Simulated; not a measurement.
# Single-point calculation of TaBr6

- system: TaBr6, multiplicity 2
- method: UKS PBE-D4/def2-SVP

The geometry comes from this level: r2SCAN-D4/def2-SVPD.

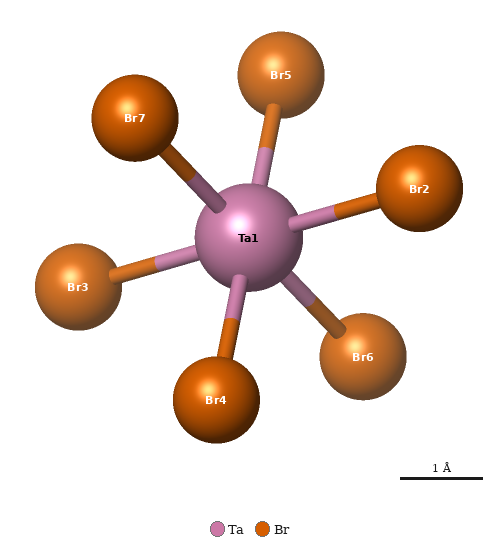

Fig. 1: The input geometry (ball-and-stick view, seen at a tilt; atoms are numbered from 1 in the order of the input). Sticks mark near contacts. Bond lengths as drawn: Br–Ta 2.53 Å.

**Input file**
```yaml
crystal:
  periodic: [false, false, false]
  atoms:
    - {symbol: Ta, position_ang: [-0.000217, -0.000276, 0.000013]}
    - {symbol: Br, position_ang: [-0.021365, -0.007313, 2.533092]}
    - {symbol: Br, position_ang: [0.025766, 0.010598, -2.532990]}
    - {symbol: Br, position_ang: [2.532931, 0.005585, 0.016906]}
    - {symbol: Br, position_ang: [-2.533266, -0.008120, -0.020713]}
    - {symbol: Br, position_ang: [-0.012418, 2.532883, 0.013433]}
    - {symbol: Br, position_ang: [0.008570, -2.533367, -0.009741]}
basis:
  gaussian: {orbitals: def2-SVP, initial_orbitals: start.molden}
magnetization: {spin_polarized: true, initial_magnetization: 1}
hamiltonian: {xc: pbe, dispersion: d4}
scf: {omitted_lower_state_checks: [starts]}
output: {orbitals: {seedname: orbitals}}
```

Launched with:
```bash
dft run in.yaml --threads 4 --pin off --events-out ev --progress --plain --max-ram 4787MiB
```

**Log**
```
Functional definition: PBE
  name "PBE"
  cite "Perdew, Burke & Ernzerhof, Phys. Rev. Lett. 77, 3865 (1996) doi:10.1103/PhysRevLett.77.3865"
  parent pbe
  parameter kappa = 0.804
  parameter beta = 0.06672455060314922
  exchange = pbe_x(kappa = kappa, mu = beta*pi^2/3)
  correlation = pbe_c(beta = beta)
these checks for a lower state are left out or cut short: starts
2374 factors; their error is unknown
mean field evaluation 1: about -421724.1459 eV, gradient 1.8e1 eV
mean field evaluation 2: about -421724.3294 eV, gradient 3.9e-1 eV
mean field evaluation 4: about -421724.0023 eV, gradient 1.5e-1 eV
mean field evaluation 8: about -421724.0024 eV, gradient 1.3e-5 eV
mean field evaluation 16: about -421724.0024 eV, gradient 2.0e-6 eV
mean field -421724.00237293 eV, -15498.0712324096 hartree, gradient 2.0e-6 eV, S^2 0.752701; 0 other end points of the search recorded, 0 dependent functions left out
reference -421724.00242780 eV, -15498.0712344258 hartree; 112, 111 occupied and 112, 113 virtual orbitals, 2374 factors
Total energy: -421724.52978569 eV, -15498.0906144708 hartree
Checks for a lower state left out: starts
```

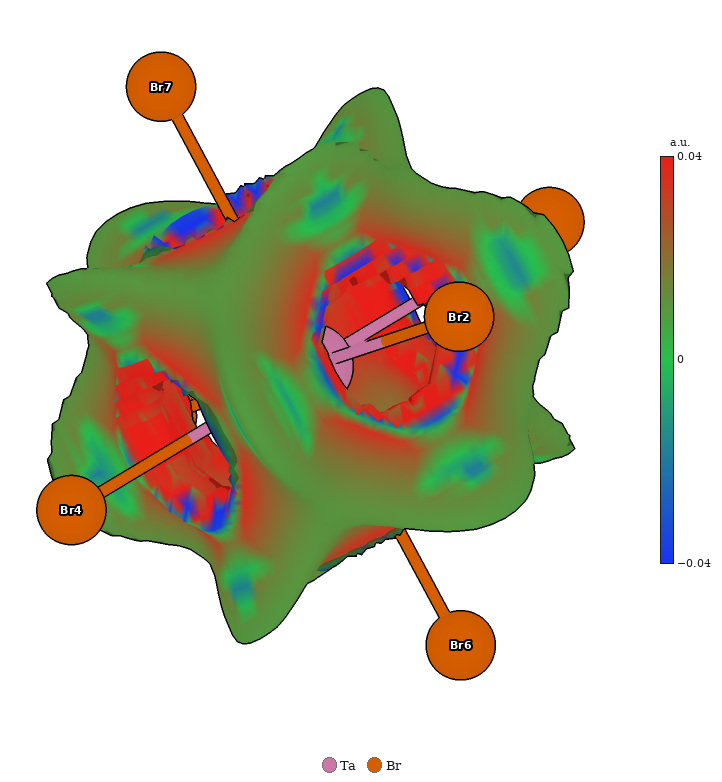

Fig. 2: Non-covalent interaction (NCI) plot: the surface where the reduced density gradient is 0.6, for densities under 0.05 a.u., coloured by sign(λ₂)ρ; seen at a tilt.

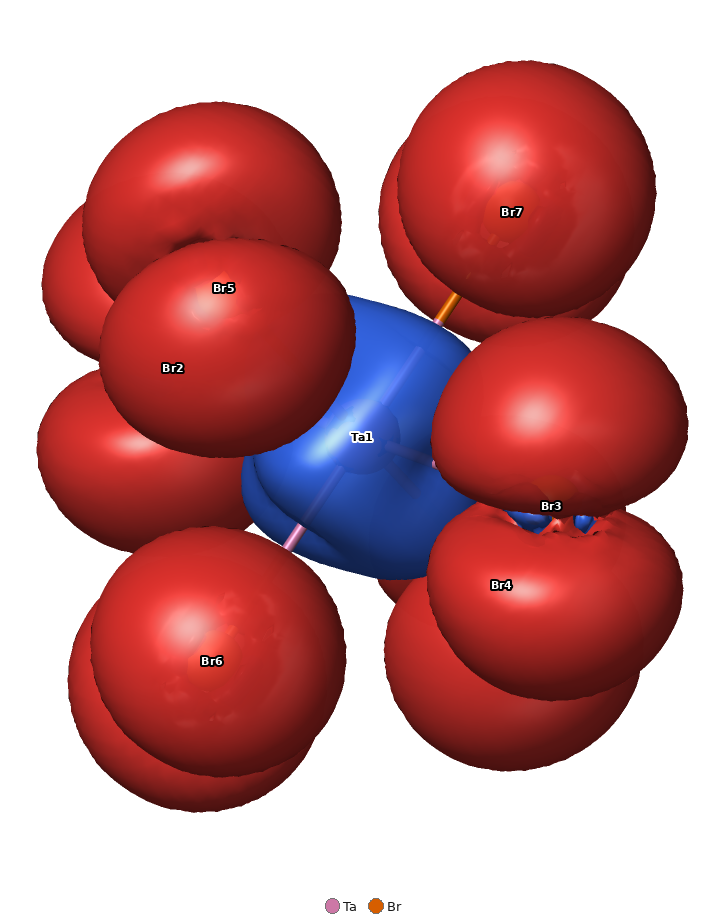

Fig. 3: Isosurfaces of the spin density at +0.003 (red) and −0.003 e/Å³ (blue), seen at an oblique angle. The unpaired spin (1 electron) lies mostly on Br2 (about 0.2), Br3 (about 0.2), Br4 (about 0.2), Br5 (about 0.2) and Br6 (about 0.2), in electrons by Hirshfeld's partition.

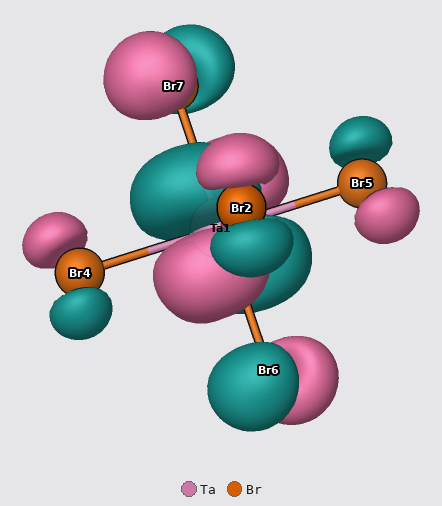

Fig. 4: The LUMO (α) at ±0.08 Å⁻³ᐟ² (teal and pink are the two phases), seen at a tilt. Its weight (Hirshfeld) is mainly on Ta1 (60 %); it is gerade (even under inversion). Its energy is −4.70 eV.

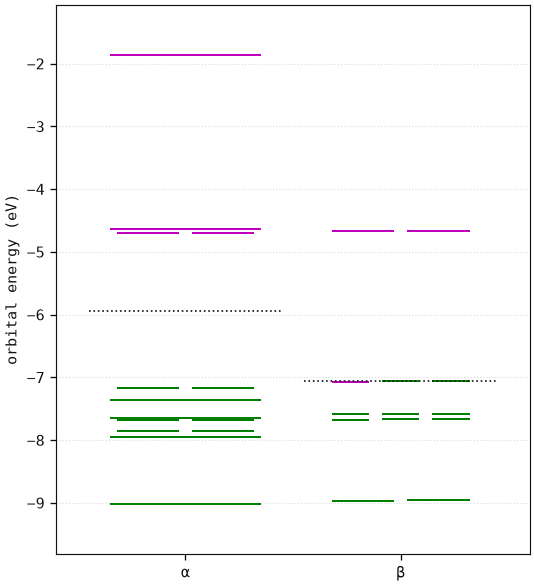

Fig. 5: Orbital energies near the frontier for α and β spins; the dotted line parts filled from empty levels, and levels within 0.02 eV of each other stand side by side. α: highest filled −7.18 eV, lowest empty −4.70 eV, 2.48 eV apart; β: highest filled −7.05 eV, lowest empty −7.07 eV, −0.02 eV apart.

**Key numbers**

```csv
quantity,value
outcome,converged
total energy,−421724.5298 eV
mean-field energy,−421724.0024 eV
dispersion energy,−0.5274 eV
⟨S²⟩,0.753
SCF solution under orbital rotations,stable
HOMO (either spin),−7.05 eV
LUMO (either spin),−7.07 eV
hardware,"4 threads of Arm Neoverse V2, 23 GiB of memory available, shared host"
wall time,14 s (CPU time 51 s)
peak memory,0.58 GiB
```
